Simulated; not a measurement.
## Single-point calculation, with input and output: Si₆CO

- system: Si₆CO (slab, 8 atoms in the cell)
- method: DFT PBE+D3(BJ), scalar-relativistic, plane waves, PAW, PAW set soft_1, no spin polarisation

The structure derives from a Materials Project entry. Figures and captions count atoms from 1; the log counts them from 0 in places.

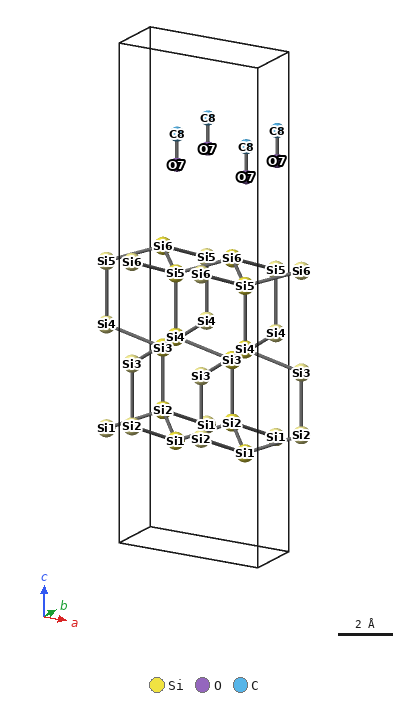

*The structure as given in the input (ball-and-stick view of the 2 × 1 repeat of the cell, with the vacuum cut short, seen slightly off an axis; neighbours outside the cell are drawn fainter; atoms are numbered from 1 in the order of the input).*

Near neighbours in the crystal (not all of them lie inside the picture): Si has 3 Si at 2.31 to 2.34 Å; Si has 4 Si at 2.31 to 2.39 Å; O has 1 C at 1.15 Å; C has 1 O at 1.15 Å.

Input file:
```yaml
crystal:
  lattice:
    - [3.8155170209, 0.0, 0.0]
    - [-1.9077585104, 3.3043346686, 0.0]
    - [0.0, 0.0, 26.1413829667]
  atoms:
    - { symbol: Si, position: [0.6666666667, 0.3333333333, 0.1530140928] }
    - { symbol: Si, position: [0.3333333333, 0.6666666667, 0.1834893547] }
    - { symbol: Si, position: [0.3333333333, 0.6666666667, 0.2737601106] }
    - { symbol: Si, position: [0.6666666667, 0.3333333333, 0.3029156836] }
    - { symbol: Si, position: [0.6666666667, 0.3333333333, 0.3943831624] }
    - { symbol: Si, position: [0.3333333333, 0.6666666667, 0.4204591234] }
    - { symbol: O, position: [0.8333333333, 1.0, 0.5619971593] }
    - { symbol: C, position: [0.8333333333, 1.0, 0.605988711] }
basis:
  ecutwfc: 420
kpoints:
  mp_grid: { grid: [9, 9, 1] }
hamiltonian:
  xc: pbe
  pseudopotentials: { kind: paw, paw: { folder: soft_1 } }
  dispersion: d3bj
scf:
  occupations: { method: gaussian, width: 0.05 }
output:
  forces: true
  eigenvalues: true
  write_density: true
  write_potential: true
  elf: true
  volumetric_format: npy
efield:
  axis: 3
  dipole_correction: true
  ramp_width: 0.04
```

Hardware: 1 thread of Arm Neoverse V1, 24 GiB of memory available, shared host.

Command:
```bash
dft run input.yaml --threads 1 --pin off --max-ram 3072MiB --backend cpu --events-out ev --progress --plain --runs-dir out
```

The program's output:
```
Engine: dft, aarch64-unknown-linux-gnu
Pseudopotentials: kind: paw
Pseudopotential: Si, paw, valence charge 4, recommended cutoff 420 eV (normal), [file]
Pseudopotential: O, paw, valence charge 6, recommended cutoff 420 eV (normal), [file]
Pseudopotential: C, paw, valence charge 4, recommended cutoff 420 eV (normal), [file]
Functional definition: PBE
  parameter kappa = 0.804
  parameter beta = 0.06672455060314922
  exchange = pbe_x(kappa = kappa, mu = beta*pi^2/3)
  correlation = pbe_c(beta = beta)
Crystal: 8 atoms, lattice volume = 329.584 Å³
Basis set: ecut = 420 eV, 6447 PW (Γ), exchange–correlation on 54×54×360 points (8 copies of the dense FFT grid, shifted against one another)
Bands: 25, of which v1, the nominal top of the filled ones, is band 17 counted from 1 (16 counted from 0)
Symmetry: 1 space group operations
Space group: P1 (ITA 1), of the structure as read, at distance tolerance 6.9e-5 Å
k-points: 41 of 81 (time reversal used)
Non-local potential: Si, projectors of the file, l = 0: 2, l = 1: 2, l = 2: 1
Non-local potential: O, projectors of the file, l = 0: 2, l = 1: 2, l = 2: 1
Non-local potential: C, projectors of the file, l = 0: 2, l = 1: 2, l = 2: 1
PAW form: soft (Blöchl's): semilocal exchange-correlation on the pseudo side does not see the compensation charge
PAW one-centre angular grid: Si, 110 points (default); XC on 64 Gauss nodes
PAW one-centre angular grid: O, 110 points (default); XC on 64 Gauss nodes
PAW one-centre angular grid: C, 110 points (default); XC on 64 Gauss nodes
Initial wavefunctions: pseudopotential atomic-orbital guess
Functional: x = pbe(κ = 0.804, μ = 0.2195149727645171), c = pbe(β = 0.06672455060314922)
SCF iter   1: F=—  HF=-4632.259502 eV  |F-HF|=—  |Δ(HF+E_count)|=         —  Δρ=4.25e-2  dr2=6.01e0  ethr=3.10e-3  p=0.000 e·Å  D=4.32e-7 V/Å  ΔV_dip=-0.00 eV  dr2_dipole=2.44e-1  V_vac-E_F(+/−)=6.28/6.28 eV  ⟨swp⟩=10.4  Hψ=7649  notcnv=0  defer=3
efield: sawtooth ramp at fractional position 0.8595 (placed from the atoms, in the widest stretch of the axis that holds none; the zero of the levels goes with the place), width 0.0400; the density the first Hamiltonian is built on has a dipole p = 0.000 e·Å; the dipole correction subtracts the counter field D = 4.32e-7 V/Å, which shifts the + side's vacuum level by -0.00 eV against the − side's; the planar-averaged density in the ramp window peaks in size at 5.4e-7 e/Å³
preconditioner: auto → LDOS  [metal: Δε(μ)=0.026 eV  Ē_g=8.223 eV  σ=0.050 eV  W_gap=0.28  n_scr=14 (ndim 8)  ℏωp=11.6 eV  f_vac=0.411  D(μ)=1.54/eV (n_scr^D=6)  β→1.0]
SCF iter   2: F=—  HF=-4633.509989 eV  |F-HF|=—  |Δ(HF+E_count)|=    1.25e0  Δρ=6.57e-2  dr2=1.59e1  ethr=3.10e-3  p=0.175 e·Å  D=9.61e-2 V/Å  ΔV_dip=-2.51 eV  dr2_dipole=2.69e0  V_vac-E_F(+/−)=2.34/4.86 eV  ⟨swp⟩=4.6  Hψ=3368  notcnv=0  defer=104  recentre
SCF iter   3: F=—  HF=-4631.791107 eV  |F-HF|=—  |Δ(HF+E_count)|=    1.72e0  Δρ=3.53e-2  dr2=4.67e0  ethr=3.10e-3  p=-0.131 e·Å  D=-7.22e-2 V/Å  ΔV_dip=1.89 eV  dr2_dipole=2.11e-1  V_vac-E_F(+/−)=7.40/5.52 eV  ⟨swp⟩=3.9  Hψ=3303  notcnv=0  defer=79
SCF iter   4: F=—  HF=-4630.778586 eV  |F-HF|=—  |Δ(HF+E_count)|=    1.01e0  Δρ=3.49e-3  dr2=8.74e-2  ethr=3.10e-3  p=-0.033 e·Å  D=-1.80e-2 V/Å  ΔV_dip=0.47 eV  dr2_dipole=1.52e-2  V_vac-E_F(+/−)=5.51/5.04 eV  ⟨swp⟩=3.1  Hψ=2387  notcnv=0  defer=77
SCF iter   5: F=—  HF=-4630.767465 eV  |F-HF|=—  |Δ(HF+E_count)|=   1.11e-2  Δρ=1.04e-3  dr2=3.25e-2  ethr=2.57e-4  p=0.001 e·Å  D=8.02e-4 V/Å  ΔV_dip=-0.02 eV  dr2_dipole=1.75e-2  V_vac-E_F(+/−)=4.87/4.89 eV  ⟨swp⟩=2.9  Hψ=2285  notcnv=0  defer=89
SCF iter   6: F=—  HF=-4630.767421 eV  |F-HF|=—  |Δ(HF+E_count)|=   4.42e-5  Δρ=8.73e-4  dr2=4.97e-3  ethr=9.56e-5  p=-0.001 e·Å  D=-3.80e-4 V/Å  ΔV_dip=0.01 eV  dr2_dipole=2.13e-4  V_vac-E_F(+/−)=4.81/4.80 eV  ⟨swp⟩=2.0  Hψ=1138  notcnv=0  defer=89
SCF iter   7: F=—  HF=-4630.766574 eV  |F-HF|=—  |Δ(HF+E_count)|=   8.47e-4  Δρ=1.76e-4  dr2=4.74e-4  ethr=1.46e-5  p=-0.010 e·Å  D=-5.49e-3 V/Å  ΔV_dip=0.14 eV  dr2_dipole=9.10e-5  V_vac-E_F(+/−)=4.93/4.78 eV  ⟨swp⟩=2.0  Hψ=994  notcnv=0  defer=89
SCF iter   8: F=—  HF=-4630.766580 eV  |F-HF|=—  |Δ(HF+E_count)|=   5.48e-6  Δρ=5.86e-5  dr2=2.43e-5  ethr=1.39e-6  p=-0.011 e·Å  D=-6.03e-3 V/Å  ΔV_dip=0.16 eV  dr2_dipole=7.04e-6  V_vac-E_F(+/−)=4.91/4.76 eV  ⟨swp⟩=2.1  Hψ=1527  notcnv=0  defer=89
SCF iter   9: F=—  HF=-4630.766585 eV  |F-HF|=—  |Δ(HF+E_count)|=   5.43e-6  Δρ=1.52e-5  dr2=1.45e-6  ethr=7.16e-8  p=-0.012 e·Å  D=-6.39e-3 V/Å  ΔV_dip=0.17 eV  dr2_dipole=2.25e-9  V_vac-E_F(+/−)=4.92/4.75 eV  ⟨swp⟩=2.0  Hψ=1652  notcnv=0  defer=89
SCF iter  10: F=—  HF=-4630.766585 eV  |F-HF|=—  |Δ(HF+E_count)|=   2.73e-7  Δρ=4.94e-6  dr2=1.01e-7  ethr=4.25e-9  p=-0.012 e·Å  D=-6.40e-3 V/Å  ΔV_dip=0.17 eV  dr2_dipole=4.02e-9  V_vac-E_F(+/−)=4.92/4.75 eV  ⟨swp⟩=2.0  Hψ=1265  notcnv=0  defer=89
SCF iter  11: F=-4630.766585 eV  HF=-4630.766585 eV  |F-HF|=1.64e-9  |Δ(HF+E_count)|=   4.45e-8  Δρ=1.15e-6  dr2=6.74e-9  ethr=2.94e-10  p=-0.012 e·Å  D=-6.41e-3 V/Å  ΔV_dip=0.17 eV  dr2_dipole=1.44e-10  V_vac-E_F(+/−)=4.91/4.75 eV  ⟨swp⟩=21.0  Hψ=10233  notcnv=0
SCF 1 converged in 11 iterations: F = -4630.766585 eV  dr2 = 6.74e-9
  greatest PAW one-centre occupation: 0.892 electrons in one spin orbital (limit 2), on the O atom at site 6 (counted from 0), in its partial waves of l = 0
```

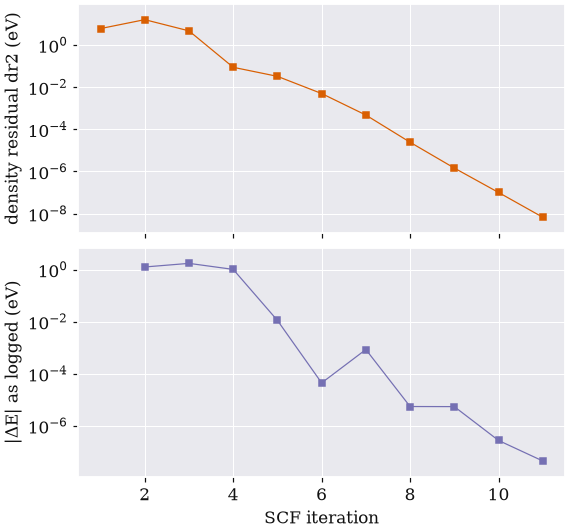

*Convergence of the self-consistent field: density residual dr2 and size of the energy change against the SCF iteration.*

The residual comes down, with one marked jump up, by a factor of about 2.5, at step 2.

```
WARN: The output density's exchange-correlation potential varies sharply where the density is thin. Do not read a vacuum level from v_tot or v_xc, or from such a field of the output density. On a cell that repeats whose density bears no net charge and no dipole along the vacuum's axis use v_es (v_loc + v_h of the components); under efield.dipole_correction with no amplitude use v_es + v_field, which holds any external_charges[].barrier, or the levels of the report's work_function block, which leave it out; under a non-zero efield.amplitude the vacuum is tilted and has no level; on a cell that repeats and bears such a dipole with no correction it is tilted too, and efield.dipole_correction with no amplitude gives each side of its ramp a level where efield: is served; in a cell that repeats whose density bears a net charge (total_charge, or a fill off its count) it is curved and has none; of a slab under crystal.periodic whose density bears no net charge use v_es, which has a level on each side, short of where the two are joined; of another it falls or rises all the way out and has none; of a slab beside external_charges read slab_vacuum_level instead, which it has where they leave it neutral. The grid or the basis barely resolves most such structure, and the values can differ between equally converged runs; as a rule a tighter scf.convergence.dr2_threshold does not remove it. Where the density itself ripples (under the LDA too) a higher basis.ecutwfc lessens it. The files hold the spikes' plane waves up to the density's cutoff. Files: v_tot_of_output_density and the like, and their columns of v_z.tsv (output.write_potential); v_xc_of_output_density and the like, and their columns of v_comp_z.tsv (output.write_potential_components). Measured: with its Gaussian average of σ = 0.25 Å subtracted twice, the exchange-correlation potential is over 0.1 eV at 54 of the grid points where the equally averaged density (valence and model cores) is under 1e-3 e/Å³, and 0.213 eV at the most among them, at an averaged density of 9.8e-4 e/Å³. The input density's (outcome.potential() and, of a run that writes arrays, v_tot and v_xc) is over 0.1 eV, so measured, at 54 points of its own thin density, 0.213 eV at the most. See output.write_potential in the manual, Limitations
SCF converged after 11 iterations
Free energy (F): -4630.766585 eV
Harris-Foulkes:  -4630.766585 eV  (|F-HF|=1.64e-9)
Internal energy: -4630.763644 eV  (E = F + TS)
E sigma→0 (E₀):  -4630.765115 eV
Entropy (-TS):   -0.002941 eV (-0.368 meV/atom)
Fermi energy:    -0.081875 eV
Dipole field:    D = -0.006394 V/Å  (p = -0.011646 e·Å, saw-weighted, corrected)
Work function:   Φ+ = 4.9147 eV   Φ− = 4.7476 eV
Levels:          The Fermi level and band energies are counted from a zero that moves with the ramp; work functions are not
--- Per-component energies (eV) ---
  E_band       = -229.294930
  E_kinetic    = 484.224715
  E_local      = -8449.145032  (includes V_loc(G=0)·N_el)
  E_nonlocal   = 216.373658
  E_hartree    = 4002.226091
  E_xc         = -450.479126
  E_vxc        = -426.014645  (∫ρ·V_xc dr)
  E_paw        = -3330.741367  (= ΣΔE_a)
  E_vpaw       = -59.156758  (= ΣTr[D̂ρ^β])
  E_aug_tail   = 0.001008  (compensation charges beyond the density's cutoff)
  E_efield     = 0.000037  (sawtooth field / dipole correction)
  E_vefield    = -0.032523  (∫n·V_field dr)
  E_ewald      = 2898.550105
  E_disp       = -1.773734  (pairwise vdW)
  E_smearing   = -0.002941  (= −TS)
  E_closure    = -0.000000  (closes the sum)
  Σ components = -4630.766585   (vs F -4630.766585, Δ=0.00e0)
--- Forces (eV/Å), atoms counted from 1 ---
  atom   1  Si    -0.00077138     0.00025157     0.49718516
  atom   2  Si    -0.00048783     0.00005184    -0.59756264
  atom   3  Si     0.00142473     0.00033289     0.12121632
  atom   4  Si     0.00048702    -0.00063541    -0.00509108
  atom   5  Si     0.00073663    -0.00033509     0.00508993
  atom   6  Si    -0.00462358    -0.00138648     0.01320243
  atom   7  O      0.00470035     0.00260125     1.49218662
  atom   8  C     -0.00146652    -0.00088053    -1.52624648
  max |Σ_I F_I| component: 1.97e-5 eV/Å
--- Band table (eV; the first three rows and the last of 41) ---
  k-point 0: bands = ["-24.8936", "-11.9415", "-11.1311", "-10.1989", "-10.0349", "-7.2912", "-7.2909", "-6.0505", "-5.2703", "-3.7712", "-1.3177", "-1.3176", "-0.8214", "-0.7358", "-0.7356", "-0.1065", "-0.1064", "0.7297", "1.3908", "2.4692", "2.4700", "2.5386", "2.6242", "2.6250", "3.2248"]
  k-point 1: bands = ["-24.8899", "-11.7963", "-10.9859", "-10.0657", "-10.0089", "-7.3568", "-7.3032", "-5.9802", "-5.2033", "-3.7452", "-2.3774", "-1.7181", "-1.5959", "-1.2327", "-1.0038", "-0.5482", "-0.3678", "0.7191", "1.8410", "2.4376", "2.5928", "2.6821", "2.8573", "2.9494", "3.4890"]
  k-point 2: bands = ["-24.8806", "-11.3680", "-10.5580", "-9.9999", "-9.6083", "-7.5091", "-7.3337", "-5.9379", "-5.0425", "-4.2198", "-3.7747", "-2.9991", "-2.6058", "-2.1244", "-1.5190", "-0.8735", "-0.2792", "0.2160", "1.5106", "2.0203", "2.0959", "2.5200", "2.9523", "3.8579", "3.9175"]
  k-point 40: bands = ["-24.8646", "-10.1893", "-9.9498", "-9.3925", "-8.3947", "-7.7106", "-7.4145", "-7.2149", "-6.2916", "-5.3746", "-4.7779", "-3.9808", "-3.3164", "-2.8171", "-2.2176", "-2.0561", "-0.7301", "0.1907", "1.4757", "1.7886", "2.1929", "2.3015", "2.8119", "3.2172", "3.2663"]
```

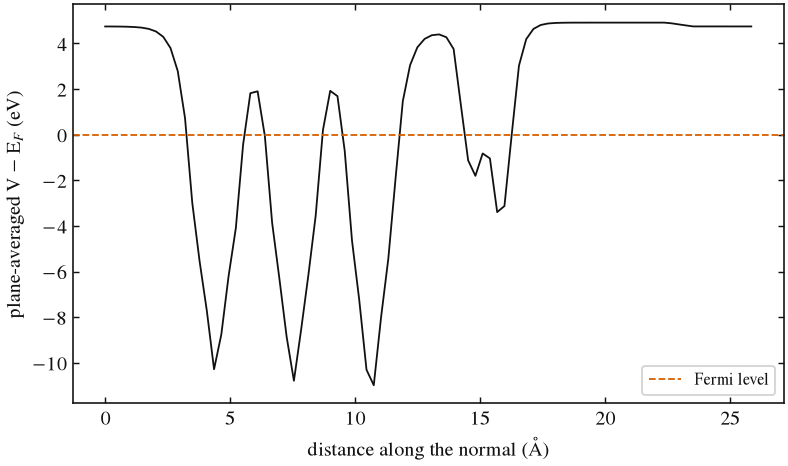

*Plane average of the electrostatic potential energy of an electron across the cell, from the Fermi level.*

The vacuum level lies 4.91 eV above the Fermi level on the upper side and 4.75 eV on the lower.

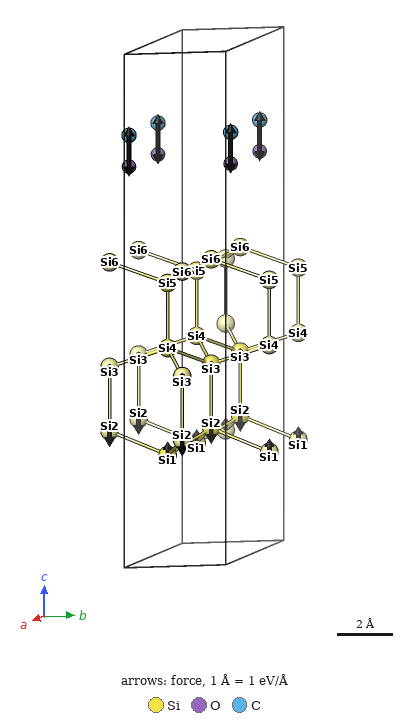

*Forces on the atoms as black arrows (ball-and-stick view of the 2 × 1 repeat of the cell, with the vacuum cut short, seen slightly off an axis; neighbours outside the cell are drawn fainter; atoms are numbered from 1 in the order of the input); the smallest are left out.*

The largest act on C8 (1.53 eV/Å); O7 (1.49 eV/Å); Si2 (0.60 eV/Å); Si1 (0.50 eV/Å). The geometry is not a stationary point of this energy.

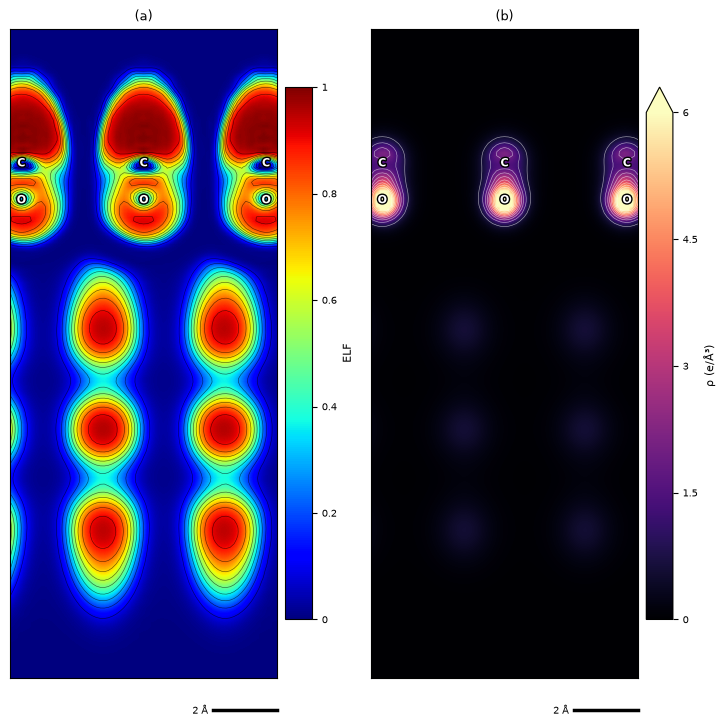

*(a) ELF; (b) valence electron density on the (010) plane of the calculation cell, a cut from vacuum to vacuum.*

The section cuts through O and C sites. C–O (1.15 Å): ρ is about 4 e/Å³ halfway; the ELF peaks at about 0.85 between the atoms (inside overlapping PAW spheres, so only a guide) (a multiple bond by its length, whose ELF region spreads away from the axis). The density dies away to nearly zero in the vacuum. Core electrons are frozen (PAW), so the fields are smoothed inside the atomic spheres.

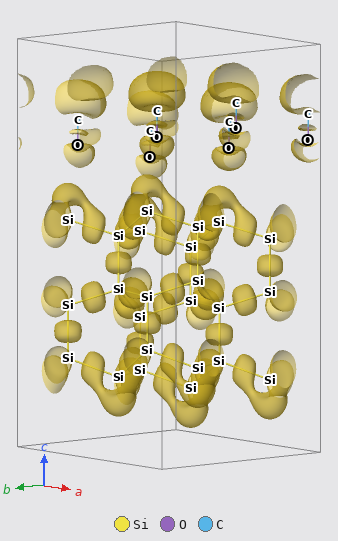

*Isosurface of the ELF at 0.8 (yellow), seen at an oblique angle. Only the valence region is drawn (cores and ρ < 0.01 e/Å³ removed). Sticks mark near contacts.*

Counts are for one cell; the picture repeats the cell along the surface.  Values along the shortest contacts: C–O (1.15 Å): the ELF peaks at about 0.85 between the atoms (inside overlapping PAW spheres, so only a guide) (a double or triple bond). Si–Si (2.31 Å): the ELF peaks at about 0.95 between the atoms, which marks localised, shared-pair bonding.

Results in brief:

| quantity | value |
| --- | --- |
| outcome | converged |
| electrons treated | 34 |
| free energy | −4630.7666 eV |
| work function, top face | 4.91 eV |
| work function, bottom face | 4.75 eV |
| Fermi energy | −0.082 eV |
| gap on the k-point mesh | none (metallic) |
| work function (upper face) | 4.91 eV |
| largest force (length of the vector) | 1.526 eV/Å |
| wall time | 55 s |
| peak memory | 0.59 GiB |

Remarks:

The program warns: the exchange-correlation potential is rough where the density is thin.
